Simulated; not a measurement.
## Single-point calculation, with input and output: CH₉NOSi

- system: CH₉NOSi
- method: RKS PBE0-D4/def2-TZVPP

The geometry is the reactant side of a reaction. The reaction was set up to form Si1–O7 and C2–H6 and to break Si1–C2 and H6–O7 (atoms counted from 1 in the order of the input); sticks are drawn by distance alone. The geometry comes from this level: PBE0-D4/def2-TZVP.

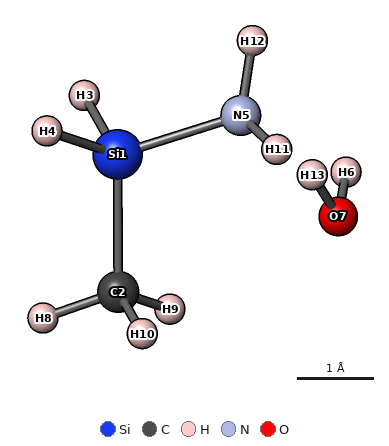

*The structure as given in the input (ball-and-stick view, seen at a tilt; atoms are numbered from 1 in the order of the input).*

## The input
```yaml
crystal:
  periodic: [false, false, false]
  atoms:
    - {symbol: Si, position_ang: [-0.412823, 0.422196, 1.030618]}
    - {symbol: C, position_ang: [0.023963, -1.378537, 0.898570]}
    - {symbol: H, position_ang: [-1.828772, 0.689857, 0.661722]}
    - {symbol: H, position_ang: [-0.222426, 0.890309, 2.436914]}
    - {symbol: N, position_ang: [0.546112, 1.315009, -0.125027]}
    - {symbol: H, position_ang: [-0.628485, -0.077990, -3.002735]}
    - {symbol: O, position_ang: [0.087409, -0.406581, -2.456151]}
    - {symbol: H, position_ang: [-0.604968, -1.976502, 1.562615]}
    - {symbol: H, position_ang: [-0.113762, -1.721933, -0.129355]}
    - {symbol: H, position_ang: [1.065275, -1.550865, 1.183962]}
    - {symbol: H, position_ang: [1.550531, 1.230893, -0.041313]}
    - {symbol: H, position_ang: [0.313049, 2.290763, -0.247592]}
    - {symbol: H, position_ang: [0.224897, 0.273481, -1.772227]}
basis:
  gaussian: {orbitals: def2-TZVPP}
hamiltonian: {xc: pbe0, dispersion: d4}
output: {orbitals: {seedname: orbitals}}
```

Run as:
```bash
dft run in.yaml --threads 4 --pin off --events-out ev --progress --plain --max-ram 9574MiB
```

## The program's output
```
Functional definition: PBE0
  name "PBE0"
  cite "Adamo & Barone, J. Chem. Phys. 110, 6158 (1999) doi:10.1063/1.478522"
  cite "Perdew, Burke & Ernzerhof, Phys. Rev. Lett. 77, 3865 (1996) doi:10.1103/PhysRevLett.77.3865"
  parent pbe
  parameter a = 0.25
  parameter kappa = 0.804
  parameter beta = 0.06672455060314922
  exchange = (1 - a)*pbe_x(kappa = kappa, mu = beta*pi^2/3) + a*exact_x
  correlation = pbe_c(beta = beta)
1308 factors; their error is unknown
mean field evaluation 1: about -12580.2690 eV, gradient 8.4e1 eV
mean field evaluation 2: about -12568.9997 eV, gradient 1.1e2 eV
mean field evaluation 4: about -12593.2732 eV, gradient 4.5e0 eV
mean field evaluation 8: about -12593.3181 eV, gradient 3.5e-2 eV
mean field evaluation 16: about -12593.3386 eV, gradient 2.4e-5 eV
mean field -12593.33855012 eV, -462.7966556456 hartree, gradient 2.4e-5 eV, S^2 0.000000; 0 other end points of the search recorded, 0 dependent functions left out
reference -12593.33858397 eV, -462.7966568893 hartree; 22, 22 occupied and 239, 239 virtual orbitals, 1308 factors
Total energy: -12593.51820540 eV, -462.8032578554 hartree
```

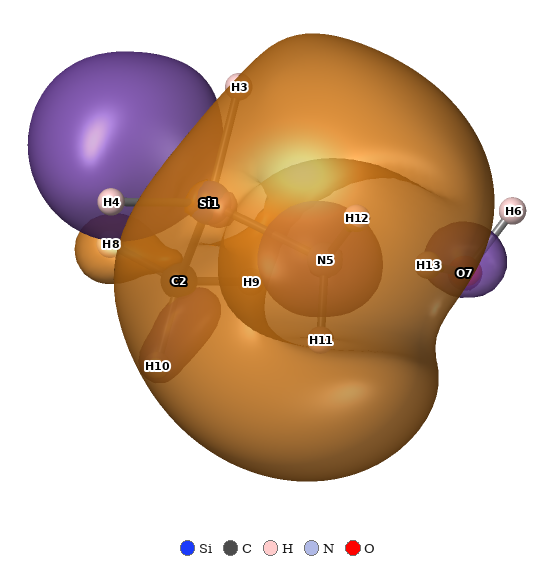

*One frontier orbital at ±0.08 Å⁻³ᐟ² (orange and purple are the two phases), seen from the side.*

The LUMO, at 0.40 eV. By Hirshfeld shares it lies mainly on Si1 (30 %), H12 (20 %), H11 (15 %) and N5 (15 %).

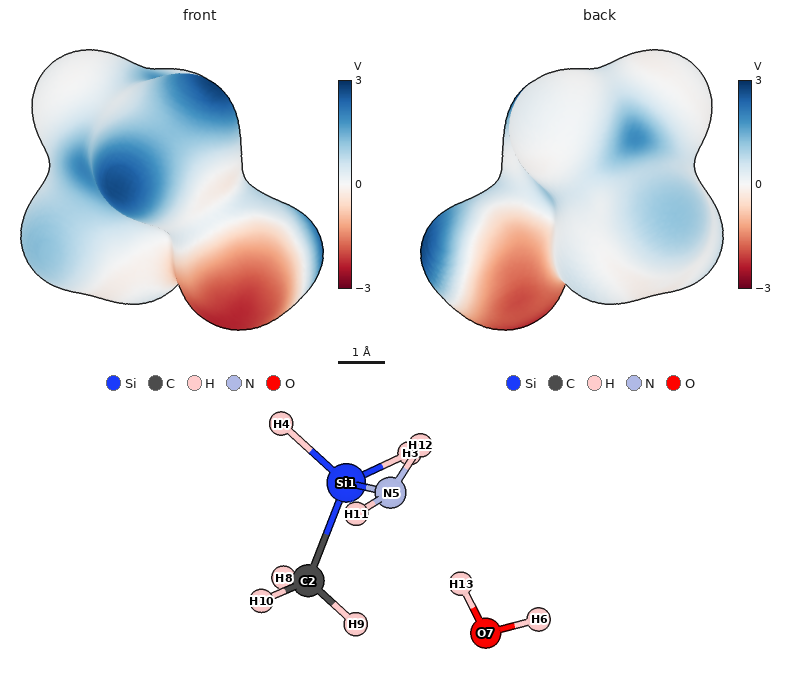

*The molecular electrostatic potential painted on the density surface at 0.004 e/bohr³, seen at a tilt and from behind; the colour scale runs from red (negative) to blue (positive). The bare structure is drawn below in the same view.*

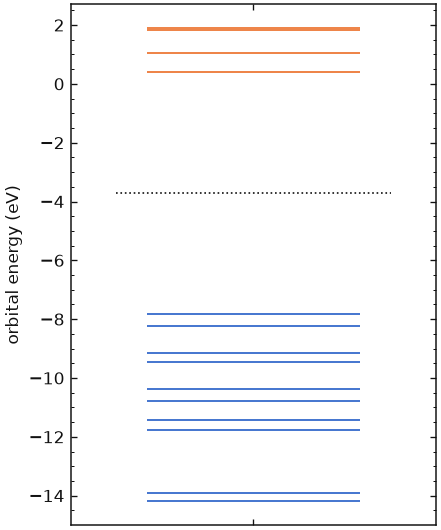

*Orbital energies near the frontier; the dotted line parts filled from empty levels, and levels within 0.02 eV of each other stand side by side.*

Highest filled −7.83 eV, lowest empty 0.40 eV, 8.23 eV apart.

## Key numbers

```json
{"quantity": "outcome", "value": "converged"}
{"quantity": "total energy", "value": "−12593.5182 eV"}
{"quantity": "mean-field energy", "value": "−12593.3386 eV"}
{"quantity": "dispersion energy", "value": "−0.1796 eV"}
{"quantity": "SCF solution under orbital rotations", "value": "stable"}
{"quantity": "HOMO", "value": "−7.83 eV"}
{"quantity": "LUMO", "value": "0.40 eV"}
{"quantity": "hardware", "value": "4 threads of Arm Neoverse V1, 23 GiB of memory available, shared host"}
{"quantity": "wall time", "value": "2.7 s (CPU time 9.8 s)"}
{"quantity": "peak memory", "value": "0.57 GiB"}
```
